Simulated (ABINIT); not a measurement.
## BeS (F-43m): G0W0 in ABINIT against the plane-wave cutoff

How does the gap of BeS (F-43m) converge in the plane-wave cutoff?

Method: PBE and many-body steps on it, plane waves, in ABINIT 10.8.3.

The database entry behind the starting cell differs from later determinations by our own check (0.1 to 0.3 % short, probably kX units), so it need not match the best structure at ambient conditions.

**1. Starting point**

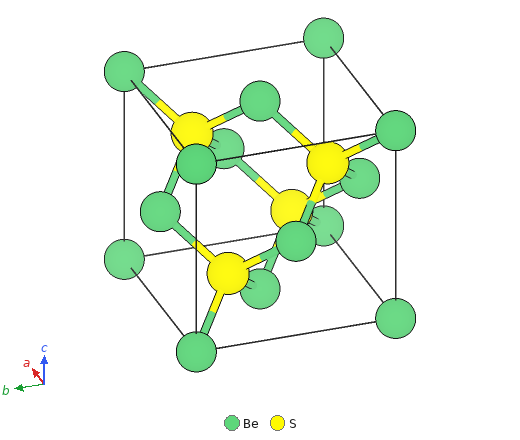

The starting structure, seen from a free direction (beryllium green, sulfur yellow). This picture shows the conventional cell, with its axes. Bonds to atoms that aren't drawn are left out. Some periodic images of atoms are drawn too.

The cell and positions come from the Crystallography Open Database and are kept as given unless a step says otherwise.

**2. Empty states on the mesh, 4×4×4 mesh, 98 bands**

This step: ABINIT 10.8.3; DFT, PBE, plane waves, norm-conserving pseudopotentials.

The sums over transitions need many empty states on a uniform mesh; this step solves for them.

run.abi reads:

```
acell 3*1.0 Angstrom
rprim 
  0.000000000000 2.425000000000 2.425000000000
  2.425000000000 -0.000000000000 2.425000000000
  2.425000000000 2.425000000000 -0.000000000000
ntypat 2
znucl 4 16
natom 2
typat 1 2
xred 
  0.000000000000 0.000000000000 0.000000000000
  0.250000000000 0.250000000000 0.250000000000
pp_dirpath "pseudos"
pseudos "Be.upf, S.upf"
ecut 38
ngkpt 4 4 4
nshiftk 1
shiftk 0 0 0
kptopt 1
chksymbreak 0
irdden 1
istwfk *1
nband 98
prtvol 0
optdriver 6
gwr_task "HDIAGO"
paral_kgb 0
occopt 1
indata_prefix "in"
outdata_prefix "out"
tmpdata_prefix "tmp"
```

Command:

```
$ OMP_NUM_THREADS=1 mpirun -n 4 abinit run.abi > log
```

Numbers of over 12 decimals in the logs are rounded to 6 here.

Output:

```text
.Version 10.8.3 of ABINIT. v10.8.2 released Aug 2026.

 Symmetries : space group F-4 3 m (#216); Bravais cF (face-center cubic)
[... echo of the input left out ...]
== DATASET  1 ==================================================================
-   mpi_nproc: 4, omp_nthreads: 1 (-1 if OMP is not activated)

--- !DatasetInfo
iteration_state: {dtset: 1, }
dimensions: {natom: 2, nkpt: 8, mband: 98, nsppol: 1, nspinor: 1, nspden: 1, mpw: 2180, }
cutoff_energies: {ecut:  38.0, pawecutdg:  -1.0, }
[...]
Indirect band gap semiconductor
 Fundamental gap:     3.113 (eV)
   VBM:     3.822 (eV) at k: [ 0.0000E+00,  0.0000E+00,  0.0000E+00]
   CBM:     6.935 (eV) at k: [ 5.0000E-01,  5.0000E-01,  0.0000E+00]
 Direct gap:         5.664 (eV) at k: [ 0.0000E+00,  0.0000E+00,  0.0000E+00]

== END DATASET(S) ==============================================================
================================================================================

 -outvars: echo values of variables after computation  --------
           etotal      0.0000000000E+00
            nband          98
             nkpt           8
          spgroup         216
 [... the other variables as echoed above ...]

 Calculation completed.
```

Elapsed: 18 s, on 4 MPI ranks of Arm Neoverse V1, shared host; peak memory 1.2 GiB; 72 s of CPU time.

Numbers from this step:

```
gap                                                           : 3.113 eV
k of the valence top                                          : 0, 0, 0
k of the conduction bottom                                    : 0.5, 0.5, 0
least direct gap                                              : 5.664 eV
k points computed                                             : 8
lowest point of the top converged band, above the valence top : 105.8293 eV
```

On this mesh the gap is 3.113 eV.

The density comes from a self-consistent run that is not shown.

**3. Empty states on the mesh, 4×4×4 mesh, 34 bands**

run.abi, as its differences from that of step 2:

```diff
@@ -14,3 +14,3 @@
 pseudos "Be.upf, S.upf"
-ecut 38
+ecut 23
 ngkpt 4 4 4
@@ -22,3 +22,3 @@
 istwfk *1
-nband 98
+nband 34
 prtvol 0
```

Output:

```text
[banner, memory and clock lines left out]
.Version 10.8.3 of ABINIT. v10.8.2 released Aug 2026.

 Symmetries : space group F-4 3 m (#216); Bravais cF (face-center cubic)
[... echo of the input left out ...]
== DATASET  1 ==================================================================
-   mpi_nproc: 4, omp_nthreads: 1 (-1 if OMP is not activated)

--- !DatasetInfo
iteration_state: {dtset: 1, }
dimensions: {natom: 2, nkpt: 8, mband: 34, nsppol: 1, nspinor: 1, nspden: 1, mpw: 1036, }
cutoff_energies: {ecut:  23.0, pawecutdg:  -1.0, }
[...]
Integrated=    1.0000E+01

 === KS gaps after direct diagonalization ===
 Indirect band gap semiconductor
 Fundamental gap:     3.097 (eV)
   VBM:     3.831 (eV) at k: [ 0.0000E+00,  0.0000E+00,  0.0000E+00]
   CBM:     6.928 (eV) at k: [ 5.0000E-01,  5.0000E-01,  0.0000E+00]
 Direct gap:         5.629 (eV) at k: [ 0.0000E+00,  0.0000E+00,  0.0000E+00]

== END DATASET(S) ==============================================================

 -outvars: echo values of variables after computation  --------
           etotal      0.0000000000E+00
            nband          34
             nkpt           8
          spgroup         216
 [... the other variables as echoed above ...]

 Calculation completed.
```

Run time: 4.1 s. Hardware: 4 MPI ranks; peak memory 0.31 GiB.

Numbers from this step:

```
gap                                                           : 3.097 eV
k of the valence top                                          : 0, 0, 0
k of the conduction bottom                                    : 0.5, 0.5, 0
least direct gap                                              : 5.629 eV
k points computed                                             : 8
lowest point of the top converged band, above the valence top : 37.23 eV
```

On this mesh the gap is 3.097 eV.

**4. Empty states on the mesh, 4×4×4 mesh, 30 bands**

run.abi, as its differences from that of step 3:

```diff
@@ -14,3 +14,3 @@
 pseudos "Be.upf, S.upf"
-ecut 23
+ecut 30
 ngkpt 4 4 4
@@ -20,10 +20,10 @@
 chksymbreak 0
+iscf -2
 irdden 1
 istwfk *1
-nband 34
+nband 30
+nbdbuf 4
+tolwfr 1e-09
+nstep 60
 prtvol 0
-optdriver 6
-gwr_task "HDIAGO"
-paral_kgb 0
-occopt 1
 indata_prefix "in"
```

Output:

```text
.Version 10.8.3 of ABINIT. v10.8.2 released Aug 2026.

 Symmetries : space group F-4 3 m (#216); Bravais cF (face-center cubic)
[... echo of the input left out ...]
== DATASET  1 ==================================================================
-   mpi_nproc: 4, omp_nthreads: 1 (-1 if OMP is not activated)

--- !DatasetInfo
iteration_state: {dtset: 1, }
dimensions: {natom: 2, nkpt: 8, mband: 30, nsppol: 1, nspinor: 1, nspden: 1, mpw: 1540, }
cutoff_energies: {ecut:  30.0, pawecutdg:  -1.0, }
[...]
0.35774    0.60544    0.60544    0.69162    0.74882    0.74882    0.74882    0.94066
   1.18926    1.18926    1.18926    1.36105    1.36105    1.36105    1.40330    1.40330
   1.62067    1.62067    1.62067    1.96007    1.96212    1.96728
 prteigrs : prtvol=0 or 1, do not print more k-points.

== END DATASET(S) ==============================================================
================================================================================

 -outvars: echo values of variables after computation  --------
            nband          30
             nkpt           8
          spgroup         216
 [... the other variables as echoed above ...]

 Calculation completed.
```

Wall time 2.5 s (4 MPI ranks); peak memory 0.07 GiB.

This step gave:

- gap: 3.111 eV
- k of the valence top: 0, 0, 0
- k of the conduction bottom: 0.5, 0.5, 0
- least direct gap: 5.658 eV
- k points computed: 8
- lowest point of the top converged band, above the valence top: 37.24 eV

On this mesh the gap is 3.111 eV.

**5. Empty states on the mesh, 4×4×4 mesh, 30 bands**

run.abi, as its differences from that of step 4:

```diff
@@ -14,3 +14,3 @@
 pseudos "Be.upf, S.upf"
-ecut 30
+ecut 48
 ngkpt 4 4 4
```

Output:

```text
.Version 10.8.3 of ABINIT. v10.8.2 released Aug 2026.

 Symmetries : space group F-4 3 m (#216); Bravais cF (face-center cubic)
[... echo of the input left out ...]
== DATASET  1 ==================================================================
-   mpi_nproc: 4, omp_nthreads: 1 (-1 if OMP is not activated)

--- !DatasetInfo
iteration_state: {dtset: 1, }
dimensions: {natom: 2, nkpt: 8, mband: 30, nsppol: 1, nspinor: 1, nspden: 1, mpw: 3119, }
cutoff_energies: {ecut:  48.0, pawecutdg:  -1.0, }
[...]
0.35684    0.60539    0.60539    0.68903    0.74886    0.74886    0.74886    0.93948
   1.18933    1.18933    1.18933    1.36105    1.36105    1.36105    1.40325    1.40325
   1.62066    1.62066    1.62066    1.96053    1.96251    1.96920
 prteigrs : prtvol=0 or 1, do not print more k-points.

== END DATASET(S) ==============================================================
================================================================================

 -outvars: echo values of variables after computation  --------
            nband          30
             nkpt           8
          spgroup         216
 [... the other variables as echoed above ...]

 Calculation completed.
```

It took 5.2 s on 4 MPI ranks; peak memory 0.26 GiB.

This step gave:

- gap: 3.114 eV
- k of the valence top: 0, 0, 0
- k of the conduction bottom: 0.5, 0.5, 0
- least direct gap: 5.664 eV
- k points computed: 8
- lowest point of the top converged band, above the valence top: 37.24 eV

On this mesh the gap is 3.114 eV.

**6. Screening, 4×4×4 mesh, 26 bands, screening to 130.6 eV**

The RPA dielectric matrix is built and inverted for each q.

This step: RPA screening on PBE, plane waves, norm-conserving pseudopotentials.

run.abi, as its differences from that of step 5:

```diff
@@ -14,3 +14,3 @@
 pseudos "Be.upf, S.upf"
-ecut 48
+ecut 23
 ngkpt 4 4 4
@@ -20,10 +20,11 @@
 chksymbreak 0
-iscf -2
-irdden 1
 istwfk *1
-nband 30
-nbdbuf 4
-tolwfr 1e-09
-nstep 60
-prtvol 0
+occopt 1
+irdwfk 1
+optdriver 3
+nband 26
+ecuteps 4.8
+inclvkb 2
+awtr 1
+symchi 1
 indata_prefix "in"
```

Output:

```text
.Version 10.8.3 of ABINIT. v10.8.2 released Aug 2026.

 Symmetries : space group F-4 3 m (#216); Bravais cF (face-center cubic)
[... echo of the input left out ...]
== DATASET  1 ==================================================================
-   mpi_nproc: 4, omp_nthreads: 1 (-1 if OMP is not activated)

--- !DatasetInfo
iteration_state: {dtset: 1, }
dimensions: {natom: 2, nkpt: 8, mband: 26, nsppol: 1, nspinor: 1, nspden: 1, mpw: 1036, }
cutoff_energies: {ecut:  23.0, pawecutdg:  -1.0, }
electrons: {nelect:   1.00000000E+01, charge:   0.00000000E+00, occopt:   1.00000000E+00, tsmear:   1.00000000E-02, }

 SCREENING: Calculation of the susceptibility and dielectric matrices

 Based on a program developped by R.W. Godby, V. Olevano, G. Onida, and L. Reining.
 Incorporated in ABINIT by V. Olevano, G.-M. Rignanese, and M. Torrent.
.Using double precision arithmetic ; gwpc =  8

[... cell and pseudopotentials left out ...]
--------------------------------------------------------------------------------

 ==== K-mesh for the wavefunctions ====
 Number of points in the irreducible wedge :     8
[... list of points left out ...]
 Together with 24 symmetry operations and time-reversal symmetry
 yields    64 points in the full Brillouin Zone.

 ==== Q-mesh for the screening function ====
 Number of points in the irreducible wedge :     8
[... list of points left out ...]
 Together with 24 symmetry operations and time-reversal symmetry
 yields    64 points in the full Brillouin Zone.

 setmesh: FFT mesh size selected  =    24x   24x   24
          total number of points  =        13824

 vcoul_init : cutoff-mode = AUXILIARY_FUNCTION
 q-points for optical limit:   1
     1)      0.000010    0.000020    0.000030

- screening: taking advantage of time-reversal symmetry
- Maximum band index for partially occupied states nbvw = 5
- Remaining bands to be divided among processors   nbcw = 21
- Number of bands treated by each node ~5

 Number of electrons calculated from density =   10.0000; Expected =   10.0000
 average of density, n =  0.051956
 r_s =    1.6625
 omega_plasma =   21.9874 [eV]

 calculating chi0 at frequencies [eV] :
  1    0.000000E+00    0.000000E+00
  2    0.000000E+00    2.198744E+01

--------------------------------------------------------------------------------
  q-point number  1        q = ( 0.000000, 0.000000, 0.000000) [r.l.u.]
--------------------------------------------------------------------------------
[... chi0 elements left out ...]
 For q-point:  0.000010 0.000020 0.000030
  dielectric constant =   5.6535
  dielectric constant without local fields =   6.5553

  Average fulfillment of the sum rule on Im[epsilon] for q-point    1 :     47.60  [%]
[... wings left out ...]
  q-point number  2        q = ( 0.250000, 0.000000, 0.000000) [r.l.u.]
--------------------------------------------------------------------------------
[... chi0 elements left out ...]
  Average fulfillment of the sum rule on Im[epsilon] for q-point    2 :     69.21  [%]

 [... 6 further q-points ...]
```

It took 3.1 s on 4 MPI ranks; peak memory 0.33 GiB; 12 s of CPU time.

Numbers from this step:

| Quantity | Value |
| --- | --- |
| ε∞ with local fields, on this mesh, along the program's q direction | 5.654 |
| the same without local fields | 6.555 |
| plasma frequency | 21.99 eV |
| plane waves in the screening matrix | 113 |

Local fields lower ε∞ by 14 %. On a Γ-centred mesh this coarse the value itself is usually too large, while a short band sum pulls it down.

**7. 23 Ha**

This step: G0W0 on PBE, plane waves, norm-conserving pseudopotentials.

run.abi, as its differences from that of step 6:

```diff
@@ -23,8 +23,17 @@
 irdwfk 1
-optdriver 3
+optdriver 4
 nband 26
+gwcalctyp 0
+ecutsigx 23
+symsigma 1
+nkptgw 2
+kptgw 
+  0.0000000000 0.0000000000 0.0000000000
+  0.5000000000 0.5000000000 0.0000000000
+bdgw 
+  3 8
+  4 7
 ecuteps 4.8
-inclvkb 2
-awtr 1
-symchi 1
+irdscr 1
+ppmodel 1
 indata_prefix "in"
```

Output:

```text
.Version 10.8.3 of ABINIT. v10.8.2 released Aug 2026.

 Symmetries : space group F-4 3 m (#216); Bravais cF (face-center cubic)
[... echo of the input left out ...]
== DATASET  1 ==================================================================
-   mpi_nproc: 4, omp_nthreads: 1 (-1 if OMP is not activated)

--- !DatasetInfo
iteration_state: {dtset: 1, }
dimensions: {natom: 2, nkpt: 8, mband: 26, nsppol: 1, nspinor: 1, nspden: 1, mpw: 1036, }
cutoff_energies: {ecut:  23.0, pawecutdg:  -1.0, }
electrons: {nelect:   1.00000000E+01, charge:   0.00000000E+00, occopt:   1.00000000E+00, tsmear:   1.00000000E-02, }

 SIGMA: Calculation of the GW corrections

 Based on a program developped by R.W. Godby, V. Olevano, G. Onida, and L. Reining.
 Incorporated in ABINIT by V. Olevano, G.-M. Rignanese, and M. Torrent.
.Using double precision arithmetic ; gwpc =  8

[... cell and pseudopotentials left out ...]
--------------------------------------------------------------------------------

 ==== K-mesh for the wavefunctions ====
 Number of points in the irreducible wedge :     8
[... list of points left out ...]
 Together with 24 symmetry operations and time-reversal symmetry
 yields    64 points in the full Brillouin Zone.

 ==== Q-mesh for screening function ====
 Number of points in the irreducible wedge :     8
[... list of points left out ...]
 Together with 24 symmetry operations and time-reversal symmetry
 yields    64 points in the full Brillouin Zone.

 vcoul_init : cutoff-mode = AUXILIARY_FUNCTION
 q-points for optical limit:   1
     1)      0.000010    0.000020    0.000030
 setmesh: FFT mesh size selected  =    27x   27x   27
          total number of points  =        19683

 Number of electrons calculated from density =   10.0000; Expected =   10.0000
 average of density, n =  0.051956
 r_s =    1.6625
 omega_plasma =   21.9874 [eV]

 === KS Band Gaps ===
  >>>> For spin  1
   Minimum direct gap =   5.6288 [eV], located at k-point      :   0.0000  0.0000  0.0000
   Fundamental gap    =   3.0969 [eV], Top of valence bands at :   0.0000  0.0000  0.0000
                                       Bottom of conduction at :   0.5000  0.5000  0.0000
 SIGMA fundamental parameters:
 PLASMON POLE MODEL  1
 number of plane-waves for SigmaX                  965
 number of plane-waves for SigmaC and W            113
 number of plane-waves for wavefunctions           965
 number of bands                                    26
 number of independent spin polarizations            1
 number of spinorial components                      1
 number of k-points in IBZ                           8
 number of q-points in IBZ                           8
 number of symmetry operations                      24
 number of k-points in BZ                           64
 number of q-points in BZ                           64
 number of frequencies for dSigma/dE                 9
 frequency step for dSigma/dE [eV]                0.25
 number of omega for Sigma on real axis              0
 max omega for Sigma on real axis  [eV]           0.00
 zcut for avoiding poles [eV]                     0.10

 EPSILON^-1 parameters (SCR file):
 dimension of the eps^-1 matrix on file            113
 dimension of the eps^-1 matrix used               113
 number of plane-waves for wavefunctions           965
 number of bands                                    26
 number of q-points in IBZ                           8
 number of frequencies                               2
 number of real frequencies                          1
 number of imag frequencies                          1

 matrix elements of self-energy operator (all in [eV])

 Perturbative Calculation

--- !SelfEnergy_ee
iteration_state: {dtset: 1, }
kpoint     : [   0.000,    0.000,    0.000, ]
spin       : 1
KS_gap     :    5.629
QP_gap     :    7.483
Delta_QP_KS:    1.854
data: !SigmaeeData |
     Band     E0 <VxcDFT>   SigX SigC(E0)      Z dSigC/dE  Sig(E)    E-E0       E
        3   3.831 -13.735 -16.697   2.264   0.799  -0.252 -14.293  -0.558   3.273
        4   3.831 -13.735 -16.697   2.264   0.799  -0.252 -14.293  -0.558   3.273
        5   3.831 -13.735 -16.697   2.264   0.799  -0.252 -14.293  -0.558   3.273
        6   9.460 -11.077  -5.754  -3.733   0.815  -0.227  -9.781   1.296  10.756
        7   9.460 -11.077  -5.754  -3.733   0.815  -0.227  -9.781   1.296  10.756
        8   9.460 -11.077  -5.754  -3.733   0.815  -0.227  -9.781   1.296  10.756

--- !SelfEnergy_ee
iteration_state: {dtset: 1, }
kpoint     : [   0.500,    0.500,    0.000, ]
spin       : 1
KS_gap     :    5.744
QP_gap     :    7.257
Delta_QP_KS:    1.513
data: !SigmaeeData |
     Band     E0 <VxcDFT>   SigX SigC(E0)      Z dSigC/dE  Sig(E)    E-E0       E
        4   1.184 -12.600 -16.430   2.850   0.790  -0.265 -13.375  -0.775   0.409
        5   1.184 -12.600 -16.430   2.850   0.790  -0.265 -13.375  -0.775   0.409
        6   6.928  -9.358  -5.037  -3.429   0.828  -0.208  -8.620   0.738   7.666
        7   8.885 -10.419  -5.605  -3.558   0.823  -0.216  -9.385   1.034   9.919

== END DATASET(S) ==============================================================
================================================================================

 -outvars: echo values of variables after computation  --------
           etotal      0.0000000000E+00
            nband          26
             nkpt           8
          spgroup         216
 [... the other variables as echoed above ...]

 Calculation completed.
```

Wall time 2.3 s (4 MPI ranks); peak memory 0.09 GiB.

This step gave:

* G0W0 gap on the points computed: 4.393 eV
* starting gap on the mesh: 3.097 eV
* k of the valence top: 0, 0, 0
* k of the conduction bottom: 0.5, 0.5, 0
* Z at the valence top: 0.799
* Z at the conduction bottom: 0.828
* least direct G0W0 gap on the computed points: 7.257 eV

(Part 1 of 2 ends here.)

[Paths, hosts, dates, memory and timing lines, banners, echoed tables and standing remarks are left out of the program output.]

[Logs are printed without paths, hosts, clocks, repeated set-up lines and the standing remarks that a program may print on its own settings, such as how far it seeks lower states.]

[Runs of the session that timed out or met a known fault of the program may be left out.]

[Hosts, paths, dates, database ids (printed as entryN), source tags and the programs' standing remarks are cut or masked in the printed files.]

[G0W0 gaps are taken among the corrected bands and points alone; a level outside them can change the order at an edge.]

[Where the unnamed code stands beside ABINIT at settings called matched, ABINIT's density can come from a denser mesh and the files from another edition; pairs whose starting gaps differed by over 0.03 eV were left out, so agreement reads better than it is.]
